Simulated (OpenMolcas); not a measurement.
# Multiconfigurational calculation for Mn³⁺

Mn³⁺, among 5 point charges of −1 e at 1.89 Å, trigonal bipyramid (D3h), axial distortion 1.03, whose field is part of the energies. Computed at this level: state-averaged SS-CASPT2, IPEA shift 0.25, imaginary shift 0.1 hartree, closed shells 3s 3p correlated, active space 4 electrons in the shell 3d, basis ANO-RCC-VDZP, DKH2 scalar Hamiltonian, spin-orbit coupling by RASSI with atomic mean-field integrals (OpenMolcas).

**Output (extracts)**
```
--- CASPT2 ---
Orbital specifications:
      -----------------------

      Symmetry species                           1
                                                 a
      Frozen orbitals                            5
      Inactive orbitals                          4
      Active orbitals                            5
      Secondary orbitals                        20
      Deleted orbitals                           0
      Number of basis functions                 34
Type of calculation                        SS-CASPT2
      Fock operator                              state-specific
      IPEA shift                                 0.25
      Real shift                                 0.00
      Imaginary shift                            0.10
      The input orbitals will be transformed to quasi-canonical
Reference energy:       -1159.5633147392
      E2 (Non-variational):      -0.2599770910
      Shift correction:          -0.0000730471
      E2 (Variational):          -0.2600501381
      Total energy:           -1159.8233648772
      Residual norm:              0.0000003255
      Reference weight:           0.96111
      Contributions to the CASPT2 correlation energy
      Active & Virtual Only:         -0.0321218239
      One Inactive Excited:          -0.1268029129
      Two Inactive Excited:          -0.1010523542
Reference energy:       -1159.5534941080
      E2 (Non-variational):      -0.2592593821
      Shift correction:          -0.0000719108
      E2 (Variational):          -0.2593312929
      Total energy:           -1159.8128254009
      Residual norm:              0.0000003954
      Reference weight:           0.96138
      Contributions to the CASPT2 correlation energy
      Active & Virtual Only:         -0.0316621508
      One Inactive Excited:          -0.1266694561
      Two Inactive Excited:          -0.1009277752
::    CASPT2 Root  1     Total energy:  -1159.82336488
::    CASPT2 Root  2     Total energy:  -1159.81282540
::    CASPT2 Root  3     Total energy:  -1159.81356492
::    CASPT2 Root  4     Total energy:  -1159.81245400
::    CASPT2 Root  5     Total energy:  -1159.81245401
--- CASPT2 ---
Orbital specifications:
      -----------------------

      Symmetry species                           1
                                                 a
      Frozen orbitals                            5
      Inactive orbitals                          4
      Active orbitals                            5
      Secondary orbitals                        20
      Deleted orbitals                           0
      Number of basis functions                 34
Type of calculation                        SS-CASPT2
      Fock operator                              state-specific
      IPEA shift                                 0.25
      Real shift                                 0.00
      Imaginary shift                            0.10
      The input orbitals will be transformed to quasi-canonical
Reference energy:       -1159.4548755085
      E2 (Non-variational):      -0.2634802940
      Shift correction:          -0.0000813813
      E2 (Variational):          -0.2635616753
      Total energy:           -1159.7184371837
      Residual norm:              0.0000006880
      Reference weight:           0.95982
      Contributions to the CASPT2 correlation energy
      Active & Virtual Only:         -0.0323200006
      One Inactive Excited:          -0.1344030625
      Two Inactive Excited:          -0.0967572308
Reference energy:       -1159.4548530661
      E2 (Non-variational):      -0.2634988748
      Shift correction:          -0.0000818472
      E2 (Variational):          -0.2635807220
      Total energy:           -1159.7184337881
      Residual norm:              0.0000006945
      Reference weight:           0.95979
      Contributions to the CASPT2 correlation energy
      Active & Virtual Only:         -0.0323369927
      One Inactive Excited:          -0.1344061011
      Two Inactive Excited:          -0.0967557809
::    CASPT2 Root  1     Total energy:  -1159.71843718
::    CASPT2 Root  2     Total energy:  -1159.71843379
::    CASPT2 Root  3     Total energy:  -1159.71883086
::    CASPT2 Root  4     Total energy:  -1159.71896233
::    CASPT2 Root  5     Total energy:  -1159.71509565
::    CASPT2 Root  6     Total energy:  -1159.71507974
::    CASPT2 Root  7     Total energy:  -1159.71458533
::    CASPT2 Root  8     Total energy:  -1159.71458536
::    CASPT2 Root  9     Total energy:  -1159.71174406
::    CASPT2 Root 10     Total energy:  -1159.71173940
::    CASPT2 Root 11     Total energy:  -1159.71347529
::    CASPT2 Root 12     Total energy:  -1159.71675382
::    CASPT2 Root 13     Total energy:  -1159.71225117
::    CASPT2 Root 14     Total energy:  -1159.71225231
::    CASPT2 Root 15     Total energy:  -1159.70871110
::    CASPT2 Root 16     Total energy:  -1159.70863183
::    CASPT2 Root 17     Total energy:  -1159.70712191
::    CASPT2 Root 18     Total energy:  -1159.70712167
::    CASPT2 Root 19     Total energy:  -1159.70448185
::    CASPT2 Root 20     Total energy:  -1159.70449367
::    CASPT2 Root 21     Total energy:  -1159.69864197
::    CASPT2 Root 22     Total energy:  -1159.69258058
::    CASPT2 Root 23     Total energy:  -1159.69593516
::    CASPT2 Root 24     Total energy:  -1159.69589046
::    CASPT2 Root 25     Total energy:  -1159.69389255
::    CASPT2 Root 26     Total energy:  -1159.69389257
::    CASPT2 Root 27     Total energy:  -1159.69082883
::    CASPT2 Root 28     Total energy:  -1159.69075283
::    CASPT2 Root 29     Total energy:  -1159.68604891
::    CASPT2 Root 30     Total energy:  -1159.68605242
--- CASPT2 ---
Orbital specifications:
      -----------------------

      Symmetry species                           1
                                                 a
      Frozen orbitals                            5
      Inactive orbitals                          4
      Active orbitals                            5
      Secondary orbitals                        20
      Deleted orbitals                           0
      Number of basis functions                 34
Type of calculation                        SS-CASPT2
      Fock operator                              state-specific
      IPEA shift                                 0.25
      Real shift                                 0.00
      Imaginary shift                            0.10
      The input orbitals will be transformed to quasi-canonical
Reference energy:       -1159.4044677097
      E2 (Non-variational):      -0.2665912321
      Shift correction:          -0.0000843076
      E2 (Variational):          -0.2666755397
      Total energy:           -1159.6711432494
      Residual norm:              0.0000005397
      Reference weight:           0.95888
      Contributions to the CASPT2 correlation energy
      Active & Virtual Only:         -0.0314460925
      One Inactive Excited:          -0.1420487765
      Two Inactive Excited:          -0.0930963631
Reference energy:       -1159.4044675946
      E2 (Non-variational):      -0.2667195056
      Shift correction:          -0.0000843621
      E2 (Variational):          -0.2668038677
      Total energy:           -1159.6712714624
      Residual norm:              0.0000005389
      Reference weight:           0.95885
      Contributions to the CASPT2 correlation energy
      Active & Virtual Only:         -0.0314386605
      One Inactive Excited:          -0.1421842475
      Two Inactive Excited:          -0.0930965976
::    CASPT2 Root  1     Total energy:  -1159.67114325
::    CASPT2 Root  2     Total energy:  -1159.67127146
::    CASPT2 Root  3     Total energy:  -1159.66788084
::    CASPT2 Root  4     Total energy:  -1159.66654202
::    CASPT2 Root  5     Total energy:  -1159.66653965
::    CASPT2 Root  6     Total energy:  -1159.67137530
::    CASPT2 Root  7     Total energy:  -1159.67134172
::    CASPT2 Root  8     Total energy:  -1159.66357840
::    CASPT2 Root  9     Total energy:  -1159.66352400
::    CASPT2 Root 10     Total energy:  -1159.66589929
::    CASPT2 Root 11     Total energy:  -1159.66574472
::    CASPT2 Root 12     Total energy:  -1159.66054403
::    CASPT2 Root 13     Total energy:  -1159.66054416
::    CASPT2 Root 14     Total energy:  -1159.67176831
::    CASPT2 Root 15     Total energy:  -1159.67202548
::    CASPT2 Root 16     Total energy:  -1159.66185440
::    CASPT2 Root 17     Total energy:  -1159.66180328
::    CASPT2 Root 18     Total energy:  -1159.66233666
::    CASPT2 Root 19     Total energy:  -1159.66233703
::    CASPT2 Root 20     Total energy:  -1159.66373471
::    CASPT2 Root 21     Total energy:  -1159.64972547
::    CASPT2 Root 22     Total energy:  -1159.64953161
::    CASPT2 Root 23     Total energy:  -1159.65228241
::    CASPT2 Root 24     Total energy:  -1159.62995427
::    CASPT2 Root 25     Total energy:  -1159.62847625
::    CASPT2 Root 26     Total energy:  -1159.62847477
::    CASPT2 Root 27     Total energy:  -1159.62011206
::    CASPT2 Root 28     Total energy:  -1159.62011182
::    CASPT2 Root 29     Total energy:  -1159.60245473
::    CASPT2 Root 30     Total energy:  -1159.60242674
```

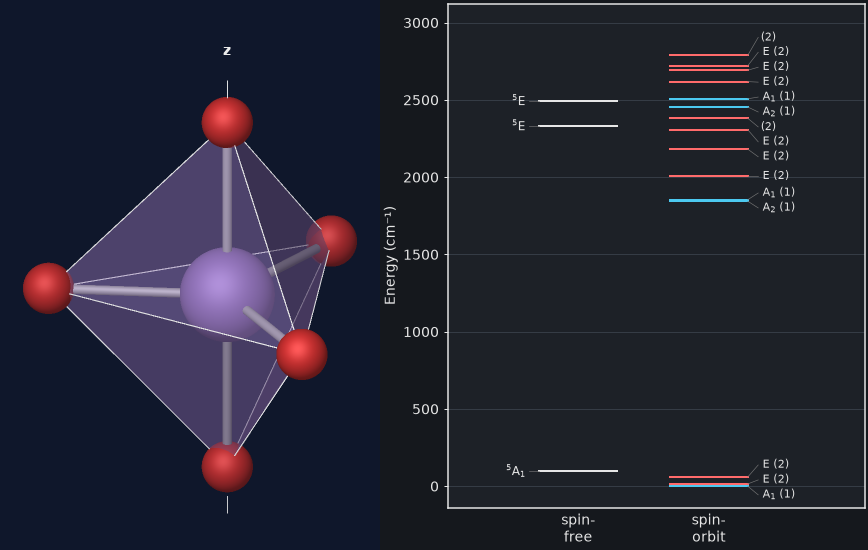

*Mn³⁺ (3d⁴) among 5 point charges of −1 e at 1.89 Å, arranged as: trigonal bipyramid (D3h), axial distortion 1.03, with its levels. Labels give the representation in O, Td, D4 or D3 as the site allows (double group for half-integer spin) where it could be assigned and, in brackets, the degeneracy; spin-free states, where drawn, share the zero of the spin-orbit levels.*

The ground level is A₁, non-degenerate, 100 % from states of spin multiplicity 5. The next level lies at 15 cm⁻¹ (E). The lowest spin-free state is ⁵A₁, from the free-ion D term; of the same spin there follow at 2,230 cm⁻¹ (⁵E) and 2,390 cm⁻¹ (⁵E) above it.

**The input**
```
&GATEWAY
Coord
1

Mn 0.0 0.0 0.0
Basis=ANO-RCC-VDZP
Group=NoSym
NoMove
AngMom=0.0 0.0 0.0
AMFI
XField
5 Angstrom 0
1.890000 0.000000 0.000000 -1.000000
-0.945000 1.636788 0.000000 -1.000000
-0.945000 -1.636788 0.000000 -1.000000
0.000000 0.000000 1.946700 -1.000000
0.000000 0.000000 -1.946700 -1.000000
&SEWARD
&RASSCF
FileOrb=start.orb
Symmetry=1
Spin=5
nActEl=4 0 0
Inactive=9
Ras2=5
CIRoot=5 5 1
SDav=5
CIMx=300
Iter=120 100
PrWF=0.3
OrbListing=Nothing
MaxOrb=0
>>> COPY $Project.JobIph JOB001
&RASSCF
FileOrb=start.orb
Symmetry=1
Spin=3
nActEl=4 0 0
Inactive=9
Ras2=5
CIRoot=45 45 1
SDav=45
CIMx=300
Iter=120 100
PrWF=0.3
OrbListing=Nothing
MaxOrb=0
>>> COPY $Project.JobIph JOB002
&RASSCF
FileOrb=start.orb
Symmetry=1
Spin=1
nActEl=4 0 0
Inactive=9
Ras2=5
CIRoot=50 50 1
SDav=50
CIMx=300
Iter=120 100
PrWF=0.3
OrbListing=Nothing
MaxOrb=0
>>> COPY $Project.JobIph JOB003
&RASSI
NrOfJobIphs=3 5 45 50
1 2 3 4 5
1 2 3 4 5 6 7 8 9 10 11 12 13 14 15 16 17 18 19 20 21 22 23 24 25 26 27
28 29 30 31 32 33 34 35 36 37 38 39 40 41 42 43 44 45
1 2 3 4 5 6 7 8 9 10 11 12 13 14 15 16 17 18 19 20 21 22 23 24 25 26 27
28 29 30 31 32 33 34 35 36 37 38 39 40 41 42 43 44 45 46 47 48 49 50
IphNames
JOB001
JOB002
JOB003
EJob
SpinOrbit
DIPRint=1.0
SOCoupling=1000.0
Subsets=2
Property=9
'ANGMOM' 1 'ANGMOM' 2 'ANGMOM' 3 'MLTPL  1' 1 'MLTPL  1' 2 'MLTPL  1' 3
'AMFI' 1 'AMFI' 2 'AMFI' 3
SOProperty=3
'ANGMOM' 1 'ANGMOM' 2 'ANGMOM' 3
>>> COPY JOB001 $Project.JobIph
&CASPT2
Multistate=5 1 2 3 4 5
NoMult
Frozen=5
IPEA=0.25
Imaginary=0.1
MaxIter=60
WThr=0.0 0.3 0.05
PrWF=0.5
NoMix
>>> COPY JOB002 $Project.JobIph
&CASPT2
Multistate=45 1 2 3 4 5 6 7 8 9 10 11 12 13 14 15 16 17 18 19 20 21 22
23 24 25 26 27 28 29 30 31 32 33 34 35 36 37 38 39 40 41 42 43 44 45
NoMult
Frozen=5
IPEA=0.25
Imaginary=0.1
MaxIter=60
WThr=0.0 0.3 0.05
PrWF=0.5
NoMix
>>> COPY JOB003 $Project.JobIph
&CASPT2
Multistate=50 1 2 3 4 5 6 7 8 9 10 11 12 13 14 15 16 17 18 19 20 21 22
23 24 25 26 27 28 29 30 31 32 33 34 35 36 37 38 39 40 41 42 43 44 45 46
47 48 49 50
NoMult
Frozen=5
IPEA=0.25
Imaginary=0.1
MaxIter=60
WThr=0.0 0.3 0.05
PrWF=0.5
NoMix
```

The file start.orb holds starting orbitals from an earlier step. A driver script formed the levels outside the program, from RASSI's spin-orbit matrix and the CASPT2 energies (for multi-state variants, the effective Hamiltonian), averaged over the components of each term or state. The log and the time are those of the CASPT2 step.

Run as:
```bash
OMP_NUM_THREADS=1 MOLCAS_MEM=1689 MOLCAS_PROJECT=a pymolcas a.inp > a.log  # once for each step of the input, in one work folder
```

**Key numbers**

- outcome: converged
- energy of the lowest spin-free term: −1159.82336 hartree
- energy of the lowest spin-orbit level: −1159.82381 hartree
- CASPT2 correlation energy: −0.2601 hartree
- largest spread among components of a term: 162.3 cm⁻¹
- lowest reference weight: 0.946
- hardware: 1 thread of Arm Neoverse V1, 24 GiB of memory available, shared host
- wall time: 9.1 s

**Remarks**

The components of ⁵E, which symmetry makes degenerate, are split by 162 cm⁻¹ in CASPT2, and those of 2 more by over 50 cm⁻¹. This is an artefact; the levels of such states rest on averages and are uncertain by about as much. Caveats: point charges lack covalency, field too small at true ligand charges; small active space favours high spin, ground spin may be wrong.
